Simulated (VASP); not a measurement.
# TiSi₂: density of states

TiSi₂, orthorhombic, space group Fddd (No. 70), a = 4.805 Å, b = 8.264 Å and c = 8.519 Å. A rev-vdW-DF2 calculation by VASP (9 × 9 × 9 k-points). The cell was relaxed with rev-vdW-DF2. Zero is the Fermi level.

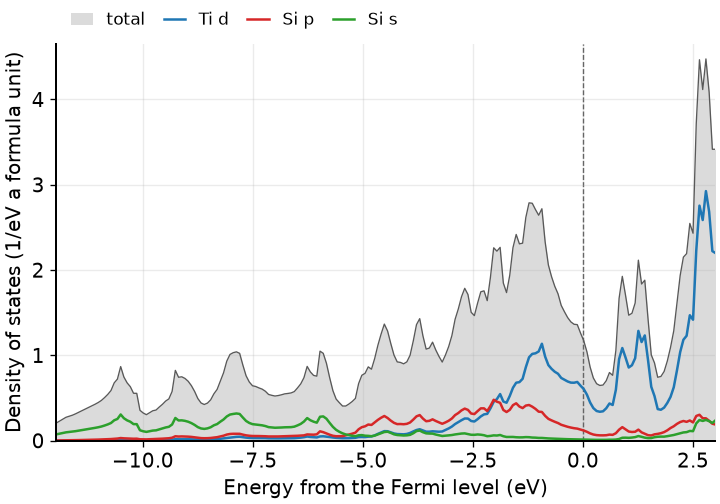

At the Fermi level there are 1.2 states per eV and formula unit. By $\gamma = \pi^2 k_B^2 N(E_F)/3$ this means an electronic heat capacity of 2.8 mJ/(mol K²) times the temperature, before electron–phonon coupling raises it. What lies between the atoms' spheres is in the total alone.

Measured cost: 2 min on 4 MPI ranks of Intel Xeon Platinum 8259CL at 2.50GHz (Skylake/Cascade Lake), shared host (VASP, SCF and DOS, rev-vdW-DF2, TiSi2, 6 atoms, k-mesh 9×9×9, cutoff 400 eV).
